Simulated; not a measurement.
## Ag_Sr (0) in a 54-atom cell of SrO (Fm-3m)

One charge state (0) of a substitutional impurity in SrO (Fm-3m), run in a cell of 54 host atoms with 1 Sr taken out and 1 Ag put in.

Program: an electronic-structure code. Level of theory: plane-wave PAW DFT, r2SCAN; relaxation and single points of a defect supercell. Results are calculated unless marked as measured.

### 1. Starting point

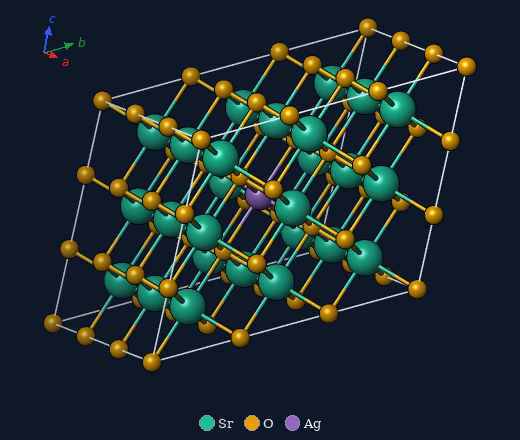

The cell as given, slightly off an axis (strontium teal, oxygen orange, silver purple). Bonds to atoms that aren't drawn are left out. Some periodic images of atoms are drawn too.

The cell holds 54 atoms: 26 Sr, 27 O and 1 Ag. Cell: a = 10.947 Å, b = 10.947 Å, c = 10.947 Å, α = 60.0°, β = 60.0°, γ = 60.0°. It derives from SrO (space group Fm-3m). Nearest the centre at fractional (0.500, 0.500, 0.500): Ag27 at 0.00 Å, O30 at 2.58 Å, O36 at 2.58 Å, O52 at 2.58 Å, O48 at 2.58 Å, O46 at 2.58 Å, O34 at 2.58 Å, Sr11 at 3.65 Å.

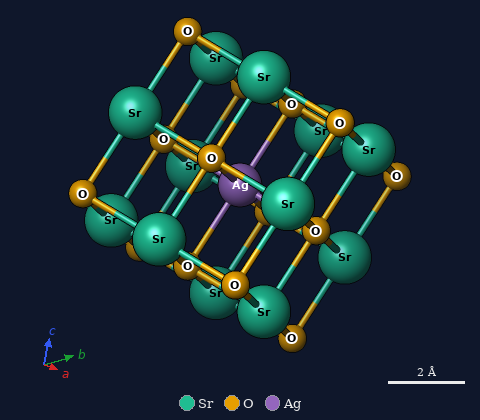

The atoms within 5 Å of the centre.

The host's dielectric constants go in as inputs: 3.86 for the electrons alone, 21.43 with the ions, computed on the host (DFPT, PBEsol, on the r2SCAN cell), and a cell off the functional's own equilibrium shifts the ionic part.

The cell's shortest repeat is 10.9 Å.

Spin is on, and the cell's moment is fixed at 1 μB.

### 2. Relaxing the atoms, r2SCAN

Each atom starts 0.05 Å or so off its site in a random direction: a symmetric start keeps its symmetry, and would miss off-centre moves and Jahn–Teller distortions. Forces are taken at one point at (¼, ¼, ¼). The electron count is odd, so at least one spin is unpaired; this run locks the moment at 1 μB.

Contents of q0_M1.relax/input.yaml:

```yaml
crystal:
  lattice:
    - [0.0, 7.74040792, 7.74040792]
    - [7.74040792, 0.0, 7.74040792]
    - [7.74040792, 7.74040792, 0.0]
  atoms:
    - { symbol: Sr, position: [0.16666667, 0.16666667, 0.16666667] }
    - { symbol: O, position: [0.0, 0.0, 0.0] }
    - { symbol: Sr, position: [0.16666667, 0.16666667, 0.5] }
    - { symbol: O, position: [0.0, 0.0, 0.33333333] }
    - { symbol: Sr, position: [0.16666667, 0.16666667, 0.83333333] }
    - { symbol: O, position: [0.0, 0.0, 0.66666667] }
    - { symbol: Sr, position: [0.16666667, 0.5, 0.16666667] }
    - { symbol: O, position: [0.0, 0.33333333, 0.0] }
    - { symbol: Sr, position: [0.16666667, 0.5, 0.5] }
    - { symbol: O, position: [0.0, 0.33333333, 0.33333333] }
    - { symbol: Sr, position: [0.16666667, 0.5, 0.83333333] }
    - { symbol: O, position: [0.0, 0.33333333, 0.66666667] }
    - { symbol: Sr, position: [0.16666667, 0.83333333, 0.16666667] }
    - { symbol: O, position: [0.0, 0.66666667, 0.0] }
    - { symbol: Sr, position: [0.16666667, 0.83333333, 0.5] }
    - { symbol: O, position: [0.0, 0.66666667, 0.33333333] }
    - { symbol: Sr, position: [0.16666667, 0.83333333, 0.83333333] }
    - { symbol: O, position: [0.0, 0.66666667, 0.66666667] }
    - { symbol: Sr, position: [0.5, 0.16666667, 0.16666667] }
    - { symbol: O, position: [0.33333333, 0.0, 0.0] }
    - { symbol: Sr, position: [0.5, 0.16666667, 0.5] }
    - { symbol: O, position: [0.33333333, 0.0, 0.33333333] }
    - { symbol: Sr, position: [0.5, 0.16666667, 0.83333333] }
    - { symbol: O, position: [0.33333333, 0.0, 0.66666667] }
    - { symbol: Sr, position: [0.5, 0.5, 0.16666667] }
    - { symbol: O, position: [0.33333333, 0.33333333, 0.0] }
    - { symbol: Ag, position: [0.5, 0.5, 0.5] }
    - { symbol: O, position: [0.33333333, 0.33333333, 0.33333333] }
    - { symbol: Sr, position: [0.5, 0.5, 0.83333333] }
    - { symbol: O, position: [0.33333333, 0.33333333, 0.66666667] }
    - { symbol: Sr, position: [0.5, 0.83333333, 0.16666667] }
    - { symbol: O, position: [0.33333333, 0.66666667, 0.0] }
    - { symbol: Sr, position: [0.5, 0.83333333, 0.5] }
    - { symbol: O, position: [0.33333333, 0.66666667, 0.33333333] }
    - { symbol: Sr, position: [0.5, 0.83333333, 0.83333333] }
    - { symbol: O, position: [0.33333333, 0.66666667, 0.66666667] }
    - { symbol: Sr, position: [0.83333333, 0.16666667, 0.16666667] }
    - { symbol: O, position: [0.66666667, 0.0, 0.0] }
    - { symbol: Sr, position: [0.83333333, 0.16666667, 0.5] }
    - { symbol: O, position: [0.66666667, 0.0, 0.33333333] }
    - { symbol: Sr, position: [0.83333333, 0.16666667, 0.83333333] }
    - { symbol: O, position: [0.66666667, 0.0, 0.66666667] }
    - { symbol: Sr, position: [0.83333333, 0.5, 0.16666667] }
    - { symbol: O, position: [0.66666667, 0.33333333, 0.0] }
    - { symbol: Sr, position: [0.83333333, 0.5, 0.5] }
    - { symbol: O, position: [0.66666667, 0.33333333, 0.33333333] }
    - { symbol: Sr, position: [0.83333333, 0.5, 0.83333333] }
    - { symbol: O, position: [0.66666667, 0.33333333, 0.66666667] }
    - { symbol: Sr, position: [0.83333333, 0.83333333, 0.16666667] }
    - { symbol: O, position: [0.66666667, 0.66666667, 0.0] }
    - { symbol: Sr, position: [0.83333333, 0.83333333, 0.5] }
    - { symbol: O, position: [0.66666667, 0.66666667, 0.33333333] }
    - { symbol: Sr, position: [0.83333333, 0.83333333, 0.83333333] }
    - { symbol: O, position: [0.66666667, 0.66666667, 0.66666667] }
  host:
    repeats: [3, 3, 3]
    atoms:
      - { symbol: Sr, position: [0.5, 0.5, 0.5] }
      - { symbol: O, position: [0.0, 0.0, 0.0] }
basis:
  ecutwfc: 500
  xc_grid: 2
hamiltonian:
  xc: r2scan
  pseudopotentials: { kind: paw, paw: { folder: soft_1 } }
kpoints:
  mp_grid: { grid: [1, 1, 1], shift: [0.25, 0.25, 0.25] }
magnetization:
  spin_polarized: true
  initial_magnetization: 1
  spin_locking: { lock_magnetization: hard }
scf:
  occupations: { method: fixed }
  max_iter: 100
output:
  forces: true
  charged_corrections:
    epsilon: 3.86
    static_epsilon: 21.43
    defect_position: [0.5, 0.5, 0.5]
relax:
  f_tol: 0.02
  max_steps: 80
  random_displacement: { amplitude: 0.05, seed: 212 }
checkpoint:
  write: "../q0_M1.relax.run"
  compress: false
  write_wavefunctions: true
  write_every: 100000
```

On the command line:

```bash
$ dft run input.yaml --threads 4 --pin off --max-ram 15073MiB --backend cpu --events-out ev --progress --plain --runs-dir out
```

Numbers of over 12 decimals in the logs are rounded to 6 here.

The log of the run:

```text
[... repeated set-up lines and file paths are left out, and long positions are rounded to six places ...]
Warning: This run holds its total moment fixed (magnetization.spin_locking.lock_magnetization: hard) and mixes its density by anderson or broyden (scf.mixing.algorithm, typed or taken by auto). [...]
Engine: dft, aarch64-unknown-linux-gnu
Pseudopotentials: kind: paw
Pseudopotential: Sr, paw, valence charge 10, recommended cutoff 500 eV (meta_gga), soft_1/Sr.paw
Pseudopotential: O, paw, valence charge 6, recommended cutoff 500 eV (meta_gga), soft_1/O.paw
Pseudopotential: Ag, paw, valence charge 19, recommended cutoff 500 eV (meta_gga), soft_1/Ag.paw
Functional definition: r2SCAN
  parameter k0 = 0.174
  parameter k1 = 0.065
  parameter a1 = 4.9479
  exchange = r2scan_x(k0 = k0, k1 = k1, a1 = a1)
  correlation = r2scan_c
Crystal: 54 atoms, lattice volume = 927.516 Å³
Basis set: ecut = 500 eV, 23505 PW (Γ), exchange–correlation on 160×160×160 points (8 copies of the dense FFT grid, shifted against one another)
Bands: 275, of which v1, the nominal top of the filled ones, is band 221 counted from 1 (220 counted from 0)
Symmetry: 1 space group operations
k-points: 1
Non-local potential: Sr, projectors of the file, l = 0: 3, l = 1: 2, l = 2: 2
Non-local potential: O, projectors of the file, l = 0: 2, l = 1: 2, l = 2: 1
Non-local potential: Ag, projectors of the file, l = 0: 3, l = 1: 2, l = 2: 2, l = 3: 1
PAW form: soft (Blöchl's): semilocal exchange-correlation on the pseudo side does not see the compensation charge
PAW frozen core: Sr, regenerated for the run's functional (the file was generated under x = pbe(κ = 0.804, μ = 0.219515), c = pbe(β = 0.066725))
PAW frozen core: O, regenerated for the run's functional (the file was generated under x = pbe(κ = 0.804, μ = 0.219515), c = pbe(β = 0.066725))
PAW frozen core: Ag, regenerated for the run's functional (the file was generated under x = pbe(κ = 0.804, μ = 0.219515), c = pbe(β = 0.066725))
PAW one-centre angular grid: Sr, 302 points (default); XC on 160 Gauss nodes
PAW one-centre angular grid: O, 302 points (default); XC on 160 Gauss nodes
PAW one-centre angular grid: Ag, 590 points (default); XC on 160 Gauss nodes
Initial density: superposition of atomic densities (chi_scale 0.1, normalization cell, long waves kept (reshape's long-wave potential 0.31 eV rms))
Starting moments: Σ|m| = 1 μB on 54 of 54 sites
Initial wavefunctions: pseudopotential atomic-orbital guess
Functional: x = r2scan, c = r2scan; τ floored in thin density (d = 2e-4 eV/Å³)
SCF iter   1: F=—  HF=-115491.670307 eV  |F-HF|=—  |Δ(HF+E_count)|=         —  Δρ=8.85e-2 (↑8.71e-2 ↓8.85e-2)  dr2=7.40e2  dr2_τ=3.13e0  dr2_m=1.94e-2  M=1.000 μB ∫|m|=1.009 μB  β_m=1.20  ethr=3.10e-3  ⟨swp⟩=13.0  Hψ=2586  notcnv=0  defer=104
preconditioner: auto → Resta (q_TF=auto, 2.410 Å⁻¹)  ε∞=3.3  [insulator: Δε(μ)=0.009 eV  Ē_g=15.604 eV  n_scr=228 (ndim 8)  ℏωp=23.8 eV  f_vac=0.000  ε∞_Penn≈3.3]
spin=Collinear: Resta preconditioning applied to the charge; magnetization (m = ρ↑ − ρ↓) channel mixes plain (no charge-response kernel on spin).
SCF iter   2: F=—  HF=-115490.839613 eV  |F-HF|=—  |Δ(HF+E_count)|=   8.31e-1  Δρ=4.21e-2 (↑3.92e-2 ↓4.21e-2)  dr2=7.26e1  dr2_τ=2.68e0  dr2_m=9.31e-2  M=1.000 μB ∫|m|=1.070 μB  β_m=1.20  ethr=3.10e-3  ⟨swp⟩=6.5  Hψ=2085  notcnv=0  defer=103  κ⁻¹=1.0e0(r=1)
SCF iter   3: F=—  HF=-115478.914591 eV  |F-HF|=—  |Δ(HF+E_count)|=    1.19e1  Δρ=2.61e-2 (↑2.58e-2 ↓2.61e-2)  dr2=3.33e1  dr2_τ=2.19e-1  dr2_m=1.28e-2  M=1.000 μB ∫|m|=1.113 μB  β_m=1.20  ethr=3.10e-3  ⟨swp⟩=4.0  Hψ=1047  notcnv=0  defer=103  κ⁻¹=3.4e-3(r=2)
SCF iter   4: F=—  HF=-115472.675851 eV  |F-HF|=—  |Δ(HF+E_count)|=    6.24e0  Δρ=1.38e-2 (↑1.01e-2 ↓1.38e-2)  dr2=5.98e0  dr2_τ=5.98e-2  dr2_m=2.46e-1  M=1.000 μB ∫|m|=1.326 μB  β_m=1.20  ethr=3.10e-3  ⟨swp⟩=5.0  Hψ=1256  notcnv=0  defer=100  κ⁻¹=1.8e-3(r=3)
SCF iter   5: F=—  HF=-115472.483199 eV  |F-HF|=—  |Δ(HF+E_count)|=   1.93e-1  Δρ=9.86e-3 (↑6.90e-3 ↓9.86e-3)  dr2=2.52e0  dr2_τ=2.76e-2  dr2_m=1.26e-1  M=1.000 μB ∫|m|=1.328 μB  β_m=1.20  ethr=1.36e-3  ⟨swp⟩=3.5  Hψ=1043  notcnv=0  defer=101  κ⁻¹=1.0e-3(r=4)
SCF iter   6: F=—  HF=-115472.602793 eV  |F-HF|=—  |Δ(HF+E_count)|=   1.20e-1  Δρ=6.53e-3 (↑5.42e-3 ↓6.53e-3)  dr2=1.20e0  dr2_τ=1.45e-2  dr2_m=2.41e-2  M=1.000 μB ∫|m|=1.326 μB  β_m=1.20  ethr=5.72e-4  ⟨swp⟩=2.5  Hψ=773  notcnv=0  defer=101  κ⁻¹=4.3e-4(r=5)
SCF iter   7: F=—  HF=-115472.738204 eV  |F-HF|=—  |Δ(HF+E_count)|=   1.35e-1  Δρ=7.27e-3 (↑3.86e-3 ↓7.27e-3)  dr2=8.38e-1  dr2_τ=1.34e-2  dr2_m=9.31e-2  M=1.000 μB ∫|m|=1.304 μB  β_m=1.20  ethr=2.71e-4  ⟨swp⟩=2.0  Hψ=904  notcnv=0  defer=101  κ⁻¹=1.0e-4(r=6)
SCF iter   8: F=—  HF=-115472.783618 eV  |F-HF|=—  |Δ(HF+E_count)|=   4.54e-2  Δρ=6.94e-3 (↑3.23e-3 ↓6.94e-3)  dr2=7.57e-1  dr2_τ=1.08e-2  dr2_m=7.56e-2  M=1.000 μB ∫|m|=1.323 μB  β_m=1.20  ethr=1.90e-4  ⟨swp⟩=2.0  Hψ=1033  notcnv=0  defer=102  κ⁻¹=4.9e-5(r=7)
SCF iter   9: F=—  HF=-115472.786450 eV  |F-HF|=—  |Δ(HF+E_count)|=   2.83e-3  Δρ=6.73e-3 (↑2.82e-3 ↓6.73e-3)  dr2=5.91e-1  dr2_τ=1.17e-2  dr2_m=8.63e-2  M=1.000 μB ∫|m|=1.306 μB  β_m=1.20  ethr=1.72e-4  ⟨swp⟩=3.0  Hψ=905  notcnv=0  defer=105  κ⁻¹=2.0e-5(r=8)
SCF iter  10: F=—  HF=-115472.822592 eV  |F-HF|=—  |Δ(HF+E_count)|=   3.61e-2  Δρ=5.69e-3 (↑1.44e-3 ↓5.69e-3)  dr2=3.59e-1  dr2_τ=6.12e-3  dr2_m=6.58e-2  M=1.000 μB ∫|m|=1.292 μB  β_m=1.20  ethr=1.34e-4  ⟨swp⟩=2.5  Hψ=904  notcnv=0  defer=103  κ⁻¹=4.4e-4(r=8)
SCF iter  11: F=—  HF=-115472.834757 eV  |F-HF|=—  |Δ(HF+E_count)|=   1.22e-2  Δρ=8.68e-3 (↑6.77e-4 ↓8.68e-3)  dr2=7.89e-1  dr2_τ=1.46e-2  dr2_m=1.59e-1  M=1.000 μB ∫|m|=1.293 μB  β_m=1.20  ethr=8.15e-5  ⟨swp⟩=3.5  Hψ=1040  notcnv=0  defer=105  κ⁻¹=4.5e-4(r=8)
SCF iter  12: F=—  HF=-115472.831778 eV  |F-HF|=—  |Δ(HF+E_count)|=   2.98e-3  Δρ=8.52e-3 (↑6.93e-4 ↓8.52e-3)  dr2=7.59e-1  dr2_τ=1.40e-2  dr2_m=1.53e-1  M=1.000 μB ∫|m|=1.294 μB  β_m=1.20  ethr=8.15e-5  ⟨swp⟩=1.5  Hψ=458  notcnv=0  defer=102  κ⁻¹=2.2e-4(r=8)
SCF iter  13: F=—  HF=-115472.836830 eV  |F-HF|=—  |Δ(HF+E_count)|=   5.05e-3  Δρ=8.74e-3 (↑5.44e-4 ↓8.74e-3)  dr2=7.93e-1  dr2_τ=1.49e-2  dr2_m=1.62e-1  M=1.000 μB ∫|m|=1.293 μB  β_m=1.20  ethr=8.15e-5  ⟨swp⟩=2.5  Hψ=679  notcnv=0  defer=104  κ⁻¹=1.7e-4(r=8)
SCF iter  14: F=—  HF=-115472.825185 eV  |F-HF|=—  |Δ(HF+E_count)|=   1.16e-2  Δρ=3.71e-3 (↑5.15e-4 ↓3.71e-3)  dr2=1.53e-1  dr2_τ=2.67e-3  dr2_m=2.79e-2  M=1.000 μB ∫|m|=1.275 μB  β_m=1.20  ethr=8.15e-5  ⟨swp⟩=2.0  Hψ=545  notcnv=0  defer=104  κ⁻¹=1.6e-4(r=8)
[...]
relax step   3: F+E_penalty+E_count = -115473.26652602 eV  Δ(F+E_penalty+E_count) = -4.388e-1 eV  max|allowed force component| = 2.701e-1 eV/Å  Δτ_max = 0.0974 Å  (14 SCF iters, accepted)
relax step   4: F+E_penalty+E_count = -115473.36446242 eV  Δ(F+E_penalty+E_count) = -9.794e-2 eV  max|allowed force component| = 1.417e-1 eV/Å  Δτ_max = 0.0967 Å  (9 SCF iters, dr2 threshold 4.56e-6 eV, accepted)
relax step   5: F+E_penalty+E_count = -115473.37284909 eV  Δ(F+E_penalty+E_count) = -8.387e-3 eV  max|allowed force component| = 9.229e-2 eV/Å  Δτ_max = 0.0184 Å  (7 SCF iters, dr2 threshold 3.35e-6 eV, accepted)
relax step   6: F+E_penalty+E_count = -115473.37821637 eV  Δ(F+E_penalty+E_count) = -5.367e-3 eV  max|allowed force component| = 6.230e-2 eV/Å  Δτ_max = 0.0271 Å  (7 SCF iters, dr2 threshold 2.35e-6 eV, accepted)
relax step   7: F+E_penalty+E_count = -115473.37985516 eV  Δ(F+E_penalty+E_count) = -1.639e-3 eV  max|allowed force component| = 5.472e-2 eV/Å  Δτ_max = 0.0189 Å  (8 SCF iters, dr2 threshold 1.65e-6 eV, accepted)
relax step   8: F+E_penalty+E_count = -115473.38073600 eV  Δ(F+E_penalty+E_count) = -8.808e-4 eV  max|allowed force component| = 1.240e-2 eV/Å  Δτ_max = 0.0102 Å  (7 SCF iters, dr2 threshold 1.36e-6 eV, accepted)
iter 1 solved again at ethr=4.20e-11 eV; its pass at ethr=3.10e-3 eV (dr2=1.85e-7 eV) is discarded
SCF iter   1: F=—  HF=-115473.380736 eV  |F-HF|=—  |Δ(HF+E_count)|=         —  Δρ=2.69e-6 (↑2.69e-6 ↓2.38e-6)  dr2=1.85e-7  dr2_τ=3.36e-9  dr2_m=3.89e-9  M=1.000 μB ∫|m|=1.249 μB  β_m=1.20  ethr=4.20e-11  ⟨swp⟩=1.0  Hψ=1350  notcnv=0  defer=102
SCF iter   2: F=—  HF=-115473.380736 eV  |F-HF|=—  |Δ(HF+E_count)|=   4.71e-8  Δρ=1.84e-6 (↑1.84e-6 ↓1.82e-6)  dr2=1.00e-7  dr2_τ=1.66e-9  dr2_m=1.81e-10  M=1.000 μB ∫|m|=1.249 μB  β_m=1.20  ethr=4.19e-11  ⟨swp⟩=2.0  Hψ=677  notcnv=0  defer=102  κ⁻¹=1.0e0(r=1)
SCF iter   3: F=-115473.380736 eV  HF=-115473.380736 eV  |F-HF|=1.20e-8  |Δ(HF+E_count)|=   5.13e-8  Δρ=8.40e-7 (↑8.40e-7 ↓8.25e-7)  dr2=2.50e-8  dr2_τ=4.31e-10  dr2_m=3.38e-10  M=1.000 μB ∫|m|=1.249 μB  ethr=2.27e-11  ⟨swp⟩=3.5  Hψ=1433  notcnv=0
SCF 9 converged in 3 iterations: F = -115473.380736 eV  dr2 = 2.50e-8
relax step   9: F+E_penalty+E_count = -115473.38073604 eV  Δ(F+E_penalty+E_count) = -4.096e-8 eV  max|allowed force component| = 1.238e-2 eV/Å  Δτ_max = 0.0000 Å  (3 SCF iters, accepted)
NSCF: frozen V_eff on 1 k-points
the band table was solved once a step of the walk had ended and its energy, with any forces and stress, was formed, with the checks that follow a solve (2910 applications of the Hamiltonian). They found nothing against the state; [...]
iter 1 solved again at ethr=5.70e-12 eV; its pass at ethr=3.10e-3 eV (dr2=2.51e-8 eV) is discarded
SCF iter   1: F=—  HF=-115473.380736 eV  |F-HF|=—  |Δ(HF+E_count)|=         —  Δρ=8.40e-7 (↑8.40e-7 ↓8.26e-7)  dr2=2.50e-8  dr2_τ=4.31e-10  dr2_m=3.40e-10  M=1.000 μB ∫|m|=1.249 μB  β_m=1.20  ethr=5.70e-12  ⟨swp⟩=2.5  Hψ=1937  notcnv=0
SCF iter   2: F=-115473.380736 eV  HF=-115473.380736 eV  |F-HF|=7.31e-9  |Δ(HF+E_count)|=   6.43e-9  Δρ=6.42e-7 (↑6.32e-7 ↓6.42e-7)  dr2=1.57e-8  dr2_τ=1.91e-10  dr2_m=3.78e-11  M=1.000 μB ∫|m|=1.249 μB  ethr=5.67e-12  ⟨swp⟩=2.5  Hψ=1000  notcnv=0
SCF 10 converged in 2 iterations: F = -115473.380736 eV  dr2 = 1.57e-8
NSCF: frozen V_eff on 1 k-points
the band table was solved once a step of the walk had ended and its energy, with any forces and stress, was formed, with the checks that follow a solve (1947 applications of the Hamiltonian). They found nothing against the state; [...]
SCF converged after 2 iterations
Stability not checked: this state was not tested for a lower state beside it, because the mixer in use, unlike msr1, does not test its closes by its own steps (another_mixer; see scf.mixing.algorithm and scf.lower_state_search)
Magnetization: 1.0000 μB (221.0000 up, 220.0000 down)
Absolute magnetization: 1.2461 μB (∫|ρ↑−ρ↓|, with the PAW one-centre terms)
Spin contamination: 0.0060 ħ² per cell (⟨S²⟩ above its minimum at these occupations)
Per-site moments (μB) at R_I (Å): [(-7.363678916869207e-6, 1.063757), (0.022126, 1.057312), (-4.945792498620638e-6, 1.063080), [... 51 left out ...]
Free energy (F): -115473.380736 eV
Harris-Foulkes:  -115473.380736 eV  (|F-HF|=7.31e-9)
Internal energy: -115473.380736 eV  (E = F + TS)
E sigma→0 (E₀):  -115473.380736 eV
Fermi energy:    7.828928 (↑ 7.547843, ↓ 7.828928) eV
--- Per-component energies (eV) ---
  E_band       = -2256.860990
  E_kinetic    = 11172.148644
  E_local      = -26874.723096  (includes V_loc(G=0)·N_el)
  E_nonlocal   = 7476.557145
  E_hartree    = 7938.158066
  E_xc         = -6407.574115
  E_vxc        = -7489.495071  (∫ρ·V_xc dr)
  E_paw        = -78924.194034  (= ΣΔE_a)
  E_vpaw       = -2851.686066  (= ΣTr[D̂ρ^β])
  E_aug_tail   = 0.007542  (compensation charges beyond the density's cutoff)
  E_vtau       = 434.013780  (kinetic-family band-sum trace: ∫τ·v_τ [+ j·A + Jᵃ·Aᵃ] dr)
  E_ewald      = -29848.592230
  E_core_change = -5.168657  (= ΣΔE_core)
  E_smearing   = -0.000000  (= −TS)
  E_closure    = -0.000000  (closes the sum)
  Σ components = -115473.380736   (vs F -115473.380736, Δ=0.00e0)
--- Forces (eV/Å), atoms counted from 1 ---
  atom   1  Sr    -0.00297313     0.00246169     0.00052048
  atom   2  O     -0.00141553    -0.00387122     0.00627515
  [... 6 atoms left out ...]
  atom   9  Sr     0.00354207     0.00410748    -0.00519445
  [... 1 atom left out ...]
  atom  11  Sr    -0.00954581    -0.00548037     0.00691255
  [... 3 atoms left out ...]
  atom  15  Sr     0.00097378     0.00619658     0.00004619
  [... 11 atoms left out ...]
  atom  27  Ag    -0.00003986     0.00256177     0.00440982
  [... 2 atoms left out ...]
  atom  30  O      0.00234610     0.00166080     0.00459037
  [... 3 atoms left out ...]
  atom  34  O     -0.00153024    -0.00749083    -0.00192705
  [... 1 atom left out ...]
  atom  36  O      0.00928492     0.00072159     0.00042722
  [... 9 atoms left out ...]
  atom  46  O     -0.00914802    -0.00015794     0.00552242
  [... 1 atom left out ...]
  atom  48  O     -0.00352886     0.00596986     0.00341250
  [... 3 atoms left out ...]
  atom  52  O     -0.00089442    -0.00111403    -0.00867847
  [... 2 atoms left out ...]
  max |Σ_I F_I| component: 8.91e-3 eV/Å
--- Band table (eV) ---
  k-point 0 ↑: bands = ["-85.2750", "-48.2004", "-47.7410", "-47.7309", [... 267 left out ...] "15.5180", "15.5504", "15.6115", "15.6276"]
  k-point 0 ↓: bands = ["-84.9138", "-47.5638", "-47.5035", "-47.5008", [... 267 left out ...] "15.5309", "15.5557", "15.6168", "15.6308"]
--- Relaxed structure (9 steps of the walk, 8 accepted, 0 SCFs on fresh bases) ---
  F+E_penalty+E_count = -115473.38073604 eV   max|allowed force component| = 1.238e-2 eV/Å
  atoms:
    - { symbol: Sr, position: [0.166127, 0.167424, 0.166608] }
    - { symbol: O, position: [-0.000535, 0.000446, 0.000145] }
    [... 6 atoms left out ...]
    - { symbol: Sr, position: [0.169547, 0.503645, 0.496797] }
    [... 1 atom left out ...]
    - { symbol: Sr, position: [0.169279, 0.503539, 0.830271] }
    [... 3 atoms left out ...]
    - { symbol: Sr, position: [0.169276, 0.830824, 0.499870] }
    [... 11 atoms left out ...]
    - { symbol: Ag, position: [0.499293, 0.500524, 0.500124] }
    [... 2 atoms left out ...]
    - { symbol: O, position: [0.346498, 0.347642, 0.652808] }
    [... 3 atoms left out ...]
    - { symbol: O, position: [0.326479, 0.673696, 0.326626] }
    [... 1 atom left out ...]
    - { symbol: O, position: [0.326665, 0.673266, 0.673010] }
    [... 9 atoms left out ...]
    - { symbol: O, position: [0.672157, 0.327781, 0.327051] }
    [... 1 atom left out ...]
    - { symbol: O, position: [0.672388, 0.327475, 0.673429] }
    [... 3 atoms left out ...]
    - { symbol: O, position: [0.652368, 0.653490, 0.347205] }
    [... 2 atoms left out ...]
```

The job ended after 9.6 min (4 threads of Arm Neoverse V1, shared host; peak memory 3.9 GiB; 38 min of CPU time).

[end of part 1 of 2]

[Logs are printed without paths, hosts, clocks, repeated set-up lines and the standing remarks that a program may print on its own settings, such as how far it seeks lower states.]

[Hosts, paths, dates, database ids (printed as entryN), source tags and the programs' standing remarks are cut or masked in the printed files.]

[A defect's name tells the site on which it was built; relaxed atoms can leave that site.]

[For some hosts the program warned that the k-mesh of the response run may be too coarse for force constants and the static dielectric constant; such warnings are not shown here.]
